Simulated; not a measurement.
# CH3Cl3SZr: single points with varied inputs, part 2 of 2

Gaussian basis; the settings change from run to run. The steps go on from the part before.

**7. revPBE0/cc-pVTZ-DK**

The input, in.yaml:

```yaml
crystal:
  periodic: [false, false, false]
  atoms:
    - {symbol: C, position_ang: [-0.068189, -1.250968, 0.911929]}
    - {symbol: S, position_ang: [1.400380, -0.822099, -0.084833]}
    - {symbol: Zr, position_ang: [0.214316, 1.088619, -0.866977]}
    - {symbol: Cl, position_ang: [-1.724464, 0.384787, -1.964577]}
    - {symbol: Cl, position_ang: [1.641808, 2.196562, -2.320300]}
    - {symbol: Cl, position_ang: [-0.342319, 2.437604, 0.957592]}
    - {symbol: H, position_ang: [0.213909, -1.262647, 1.963187]}
    - {symbol: H, position_ang: [-0.903983, -0.544407, 0.807381]}
    - {symbol: H, position_ang: [-0.431468, -2.227452, 0.596589]}
basis:
  gaussian: {orbitals: cc-pVTZ-DK}
hamiltonian: {xc: {name: revPBE0}}
output: {forces: true}
```

On the command line:

```
$ dft run in.yaml --threads 4 --pin off --events-out ev --progress --plain --max-ram 11315MiB
```

Standard output, shortened:

```text
Functional definition: revPBE0
  name "revPBE0"
  cite "Zhang & Yang, Phys. Rev. Lett. 80, 890 (1998) doi:10.1103/PhysRevLett.80.890"
  cite "Adamo & Barone, J. Chem. Phys. 110, 6158 (1999) doi:10.1063/1.478522"
  cite "Perdew, Burke & Ernzerhof, Phys. Rev. Lett. 77, 3865 (1996) doi:10.1103/PhysRevLett.77.3865"
[...]
2238 factors; their error is unknown
[...]
mean field -147549.52465943 eV, -5422.3450185743 hartree, gradient 6.2e-5 eV, S^2 0.000000; 0 other end points of the search recorded, 0 dependent functions left out
[...]
reference -147549.52472410 eV, -5422.3450209507 hartree; 58, 58 occupied and 227, 227 virtual orbitals, 2238 factors
Total energy: -147549.52472410 eV, -5422.3450209507 hartree
Relativity: scalar
Atom 0 at    -0.068189    -1.250968     0.911929 Å, force    -0.164685    -0.096185     0.143409 eV/Å
Atom 1 at     1.400380    -0.822099    -0.084833 Å, force     0.223166    -0.061891    -0.062061 eV/Å
Atom 2 at     0.214316     1.088619    -0.866977 Å, force     0.007345     0.015025    -0.013970 eV/Å
Atom 3 at    -1.724464     0.384787    -1.964577 Å, force    -0.146187    -0.034039    -0.100102 eV/Å
Atom 4 at     1.641808     2.196562    -2.320300 Å, force     0.106934     0.089091    -0.113319 eV/Å
Atom 5 at    -0.342319     2.437604     0.957592 Å, force    -0.040114     0.124387     0.124996 eV/Å
Atom 6 at     0.213909    -1.262647     1.963187 Å, force    -0.007289    -0.011044    -0.003893 eV/Å
Atom 7 at    -0.903983    -0.544407     0.807381 Å, force     0.019394    -0.027040     0.010840 eV/Å
Atom 8 at    -0.431468    -2.227452     0.596589 Å, force     0.001436     0.001697     0.014102 eV/Å
Dipole moment:    -0.094374    -0.334971     0.280099 e Å
```

Run time: 9 s. Hardware: 4 threads of Intel Xeon 6975P-C, shared host; peak memory 1.6 GiB.

Largest force 0.240 eV/Å, dipole 2.15 D.

**8. wB97M-V/def2-mTZVP**

Set apart from the defaults: charge +1, multiplicity 2, a point charge of 1.00 e beside it.

Changes to in.yaml since step 7:

```diff
@@ -13,4 +13,5 @@
 basis:
-  gaussian: {orbitals: cc-pVTZ-DK}
-hamiltonian: {xc: {name: revPBE0}}
-output: {forces: true}
+  gaussian: {orbitals: def2-mTZVP, point_charges: [{charge: 1.00, position_ang: [5.218, 0.844, -0.287]}]}
+total_charge: 1
+magnetization: {spin_polarized: true, initial_magnetization: 1}
+hamiltonian: {xc: {name: wB97M-V}}
```

Same command.

Standard output, shortened:

```text
Functional definition: wB97M-V
  name "wB97M-V"
  cite "Mardirossian & Head-Gordon, J. Chem. Phys. 144, 214110 (2016) doi:10.1063/1.4952647"
  cite "Becke, J. Chem. Phys. 107, 8554 (1997) doi:10.1063/1.475007"
  cite "Vydrov & Van Voorhis, J. Chem. Phys. 133, 244103 (2010) doi:10.1063/1.3521275"
  # Of w^i u^j: cxij and so on, Table III.
[...]
  gx(w, u) = 1 - cx + cx01*u + cx10*w
  gss(w, u) = css00 + css04*u^4 + css10*w + css20*w^2 + css43*w^4*u^3
  gos(w, u) = cos00 + cos10*w + (cos20 + cos21*u)*w^2 + (cos60 + cos61*u)*w^6
[...]
      + integral(e_c_pw_mod_opposite_spin*gos(b97_w_opposite, b97_u_opposite)) + vv10(b, c)
1420 factors; integrals over basis functions are off by at most 1.1e-3 eV
414 factors; integrals over basis functions are off by at most 7.2e-6 eV
[...]
mean field -50760.73455151 eV, -1865.4225879064 hartree, gradient 3.5e-5 eV, S^2 0.754710; 2 other end points of the search recorded, 0 dependent functions left out
reference -50760.73462810 eV, -1865.4225907210 hartree; 44, 43 occupied and 105, 106 virtual orbitals, 1420 factors
Total energy: -50760.73462810 eV, -1865.4225907210 hartree
```

Wall time 16 s (4 threads of Intel Xeon 6975P-C, shared host); peak memory 1.2 GiB.

⟨S²⟩ 0.755.

**9. revPBE0/ANO-RCC-VTZP**

This run has multiplicity 3, D3(BJ) with three-body dispersion, relativity set to none, the search for lower states set to off.

Changes to in.yaml since step 8:

```diff
@@ -13,5 +13,5 @@
 basis:
-  gaussian: {orbitals: def2-mTZVP, point_charges: [{charge: 1.00, position_ang: [5.218, 0.844, -0.287]}]}
-total_charge: 1
-magnetization: {spin_polarized: true, initial_magnetization: 1}
-hamiltonian: {xc: {name: wB97M-V}}
+  gaussian: {orbitals: ANO-RCC-VTZP}
+magnetization: {spin_polarized: true, initial_magnetization: 2}
+hamiltonian: {xc: {name: revPBE0}, dispersion: d3bjatm, pseudopotentials: {relativity: none}}
+scf: {lower_state_search: off}
```

Launched as before.

Standard output, shortened:

```text
Functional definition: revPBE0
  name "revPBE0"
  cite "Zhang & Yang, Phys. Rev. Lett. 80, 890 (1998) doi:10.1103/PhysRevLett.80.890"
  cite "Adamo & Barone, J. Chem. Phys. 110, 6158 (1999) doi:10.1063/1.478522"
  cite "Perdew, Burke & Ernzerhof, Phys. Rev. Lett. 77, 3865 (1996) doi:10.1103/PhysRevLett.77.3865"
[...]
2567 factors; their error is unknown
[...]
mean field -144539.14970819 eV, -5311.7157796216 hartree, gradient 9.6e-6 eV, S^2 2.007493; 0 other end points of the search recorded, 0 dependent functions left out
reference -144539.14979173 eV, -5311.7157826916 hartree; 59, 57 occupied and 217, 219 virtual orbitals, 2567 factors
WARN: the results are in doubt because the basis set is contracted for relativity, which is off
Total energy: -144539.87165020 eV, -5311.7423105010 hartree
In doubt: the basis set is contracted for relativity, which is off
Checks for a lower state left out: stability, starts, cluster_reference, orbital_swaps, neighbouring_geometries, increment
```

It took 65 s on 4 threads of Intel Xeon 6975P-C, shared host; peak memory 3.4 GiB.

⟨S²⟩ 2.007. The log holds a warning on this run.

**10. revPBE/def2-SVP**

Set apart from the defaults: D3(BJ) dispersion.

Changes to in.yaml since step 9:

```diff
@@ -13,5 +13,4 @@
 basis:
-  gaussian: {orbitals: ANO-RCC-VTZP}
-magnetization: {spin_polarized: true, initial_magnetization: 2}
-hamiltonian: {xc: {name: revPBE0}, dispersion: d3bjatm, pseudopotentials: {relativity: none}}
-scf: {lower_state_search: off}
+  gaussian: {orbitals: def2-SVP}
+hamiltonian: {xc: {name: revPBE}, dispersion: d3bj}
+output: {forces: true}
```

Launched as before.

Standard output, shortened:

```text
Functional definition: revPBE
  name "revPBE"
  cite "Zhang & Yang, Phys. Rev. Lett. 80, 890 (1998) doi:10.1103/PhysRevLett.80.890"
  cite "Perdew, Burke & Ernzerhof, Phys. Rev. Lett. 77, 3865 (1996) doi:10.1103/PhysRevLett.77.3865"
[...]
1400 factors; their error is unknown
[...]
mean field -50753.45440526 eV, -1865.1550474665 hartree, gradient 1.7e-5 eV, S^2 0.000000; 0 other end points of the search recorded, 0 dependent functions left out
[...]
reference -50753.45450984 eV, -1865.1550513094 hartree; 44, 44 occupied and 88, 88 virtual orbitals, 1400 factors
Total energy: -50754.23772870 eV, -1865.1838340717 hartree
Atom 0 at    -0.068189    -1.250968     0.911929 Å, force     0.060088     0.041146    -0.059539 eV/Å
Atom 1 at     1.400380    -0.822099    -0.084833 Å, force     0.568781    -0.125941    -0.180590 eV/Å
Atom 2 at     0.214316     1.088619    -0.866977 Å, force     0.006869     0.046969    -0.036302 eV/Å
Atom 3 at    -1.724464     0.384787    -1.964577 Å, force    -0.323640    -0.130805    -0.176502 eV/Å
Atom 4 at     1.641808     2.196562    -2.320300 Å, force     0.261097     0.190830    -0.257689 eV/Å
Atom 5 at    -0.342319     2.437604     0.957592 Å, force    -0.091705     0.214374     0.314509 eV/Å
Atom 6 at     0.213909    -1.262647     1.963187 Å, force     0.129201    -0.022063     0.590890 eV/Å
Atom 7 at    -0.903983    -0.544407     0.807381 Å, force    -0.391262     0.328932    -0.046874 eV/Å
Atom 8 at    -0.431468    -2.227452     0.596589 Å, force    -0.219429    -0.543442    -0.147904 eV/Å
Dipole moment:    -0.113103    -0.318633     0.277455 e Å
```

Wall time 1.1 s (4 threads of Intel Xeon 6975P-C, shared host).

Largest force 0.610 eV/Å, dipole 2.10 D.

**11. All runs side by side**

| level | charge | multiplicity | geometry | functions | energy (eV) | time |
| --- | --- | --- | --- | --- | --- | --- |
| PBE-QIDH/def2-mTZVPP | 0 | 1 | shaken | 175 | -50747.831 | 3.7 s |
| B3LYP5/STO-3G | 0 | 1 | relaxed | 71 | -144318.883 | 1.8 s |
| r2SCAN50/def2-SVP | 0 | 1 | relaxed | 132 | -50755.877 | 3.1 s |
| SPW92/def2-mTZVP | 0 | 1 | relaxed | 149 | -50607.066 | 0.65 s |
| revPBE/ANO-RCC-VTZP | 0 | 1 | scaled | 276 | -147540.727 | 9 s |
| revPBE0/cc-pVTZ-DK | 0 | 1 | relaxed | 285 | -147549.525 | 9 s |
| wB97M-V/def2-mTZVP | 1 | 2 | relaxed, point charge | 149 | -50760.735 | 16 s |
| revPBE0/ANO-RCC-VTZP | 0 | 3 | relaxed | 276 | -144539.872 | 65 s |
| revPBE/def2-SVP | 0 | 1 | relaxed | 132 | -50754.238 | 1.1 s |

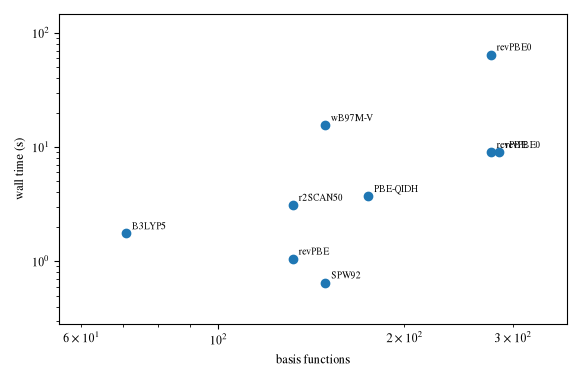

Wall time against the number of basis functions (shared host).

**12. Summary of results**

What follows sums up all 2 parts.

| quantity | value |
| --- | --- |
| runs | 9 |
| quickest | SPW92/def2-mTZVP, 0.65 s |
| slowest | revPBE0/ANO-RCC-VTZP, 65 s |
| spread of total energies, same state and geometry | 96942.5 eV |
| dipole, same state and geometry | 2.10 to 2.99 D |

revPBE0/ANO-RCC-VTZP took 99 times as long as SPW92/def2-mTZVP. The jobs differ in tasks and options as well as level. Total energies at one charge and spin differ by 96942 eV between levels, so only differences within one level mean anything. Some of these runs are scalar-relativistic and others not, which shifts the totals of all-electron atoms past neon by several eV an atom and more; core potentials, where a basis has them, take the core out of the total altogether. At the PBE0-D4/def2-TZVP geometry and in the same state, the sound runs without point charges leave forces up to 1.26 eV/Å (B3LYP5/STO-3G), against 4.3 eV/Å where the atoms were moved. At that geometry and state the dipole changes by 42 % between the lowest and highest value.
